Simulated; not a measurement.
# PbO: reflectivity and absorption

PbO, orthorhombic, space group Pbcm (No. 57); a = 5.939 Å, b = 5.537 Å and c = 4.714 Å. The run used PBEsol, for independent particles, on a mesh of 6 × 6 × 6 k-points with the bands interpolated in between, with Gaussian lines of 0.17 eV full width. The curves follow from the dielectric function for the field along the crystal's 5.94 Å period.

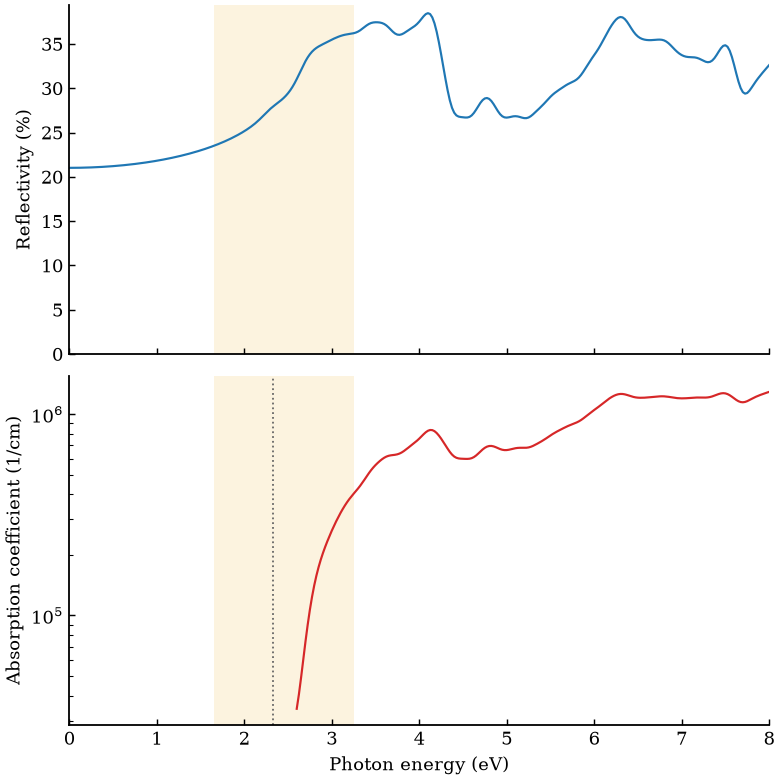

At normal incidence a surface in air reflects 25.1 % of light of 2.0 eV. The dotted line marks the smallest vertical gap, 2.33 eV. The absorption curve is drawn from 2.6 eV on, since nearer the gap the width of the lines shapes it. At 3.5 eV the coefficient is 560000 per cm, so the intensity falls to 1/e within 17.9 nm. Visible light is shaded.

Excitons are missing, so measured absorption is stronger near its onset. Local fields are left out too. The smallest gap of all, 2.08 eV, is indirect; the weak absorption that sets in there needs phonons and is missing here. Two errors of the gap work against each other: PBEsol as a rule makes it too small, and leaving out spin–orbit coupling, which is sizeable for Pb, as a rule makes it too large.

Values given without a source come from calculations.

Run time: 1.7 min on 4 threads of Arm Neoverse V1, shared host (SCF, optical response and bands, PBEsol, PbO, 8 atoms, k-mesh 4×4×5, cutoff 420 eV, dense mesh 6×6×6).
